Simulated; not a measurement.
**Single-point calculation, with input and output: BH$_{2}$S**

- system: BH$_{2}$S, multiplicity 2
- method: UKS r2SCAN-D4/def2-TZVPP

The geometry comes from this level: PBE0-D4/def2-TZVP.

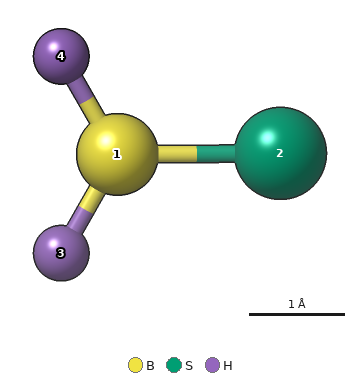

**Figure 1.** The structure (ball-and-stick view, seen on its broad side; atoms are numbered from 1 in the order of the input).

**Key numbers**

```json
{"quantity": "outcome", "value": "converged"}
{"quantity": "total energy", "value": "−11542.8284 eV"}
{"quantity": "mean-field energy", "value": "−11542.8190 eV"}
{"quantity": "dispersion energy", "value": "−0.0094 eV"}
{"quantity": "⟨S²⟩", "value": "0.760"}
{"quantity": "SCF solution under orbital rotations", "value": "stable"}
{"quantity": "hardware", "value": "2 threads of Intel Xeon, 11 GiB of memory available, shared host"}
{"quantity": "wall time", "value": "1.6 s (CPU time 2.8 s)"}
{"quantity": "peak memory", "value": "0.19 GiB"}
```

**Input file**
```yaml
crystal:
  periodic: [false, false, false]
  atoms:
    - {symbol: B, position_ang: [-0.115795, 0.030743, -0.059225]}
    - {symbol: S, position_ang: [1.373222, -0.364283, 0.702743]}
    - {symbol: H, position_ang: [-1.114075, -0.555204, 0.252431]}
    - {symbol: H, position_ang: [-0.143353, 0.888743, -0.895949]}
basis:
  gaussian: {orbitals: def2-TZVPP}
magnetization: {spin_polarized: true, initial_magnetization: 1}
hamiltonian: {xc: r2scan, dispersion: d4}
```

Launch command:
```bash
dft run in.yaml --threads 2 --pin off --events-out ev --progress --plain --max-ram 4352MiB
```

**Log**
```
Functional definition: r2SCAN
  name "r2SCAN"
  cite "Furness, Kaplan, Ning, Perdew & Sun, J. Phys. Chem. Lett. 11, 8208 (2020) doi:10.1021/acs.jpclett.0c02405"
  cite "Furness, Kaplan, Ning, Perdew & Sun, J. Phys. Chem. Lett. 11, 9248 (2020) doi:10.1021/acs.jpclett.0c03077"
  parent r2scan
  parameter k0 = 0.174
  parameter k1 = 0.065
  parameter a1 = 4.9479
  exchange = r2scan_x(k0 = k0, k1 = k1, a1 = a1)
  correlation = r2scan_c
571 factors; their error is unknown
mean field evaluation 1: about -11539.1640 eV, gradient 2.4e1 eV
mean field evaluation 2: about -11527.8223 eV, gradient 4.4e1 eV
mean field evaluation 4: about -11542.7998 eV, gradient 2.2e0 eV
mean field evaluation 8: about -11542.8281 eV, gradient 2.0e-2 eV
mean field evaluation 16: about -11542.8190 eV, gradient 3.5e-5 eV
mean field -11542.81902117 eV, -424.1907750242 hartree, gradient 3.7e-5 eV, S^2 0.759523; 0 other end points of the search recorded, 0 dependent functions left out
reference -11542.81903281 eV, -424.1907754520 hartree; 12, 11 occupied and 89, 90 virtual orbitals, 571 factors
Total energy: -11542.82838894 eV, -424.1911192833 hartree
```
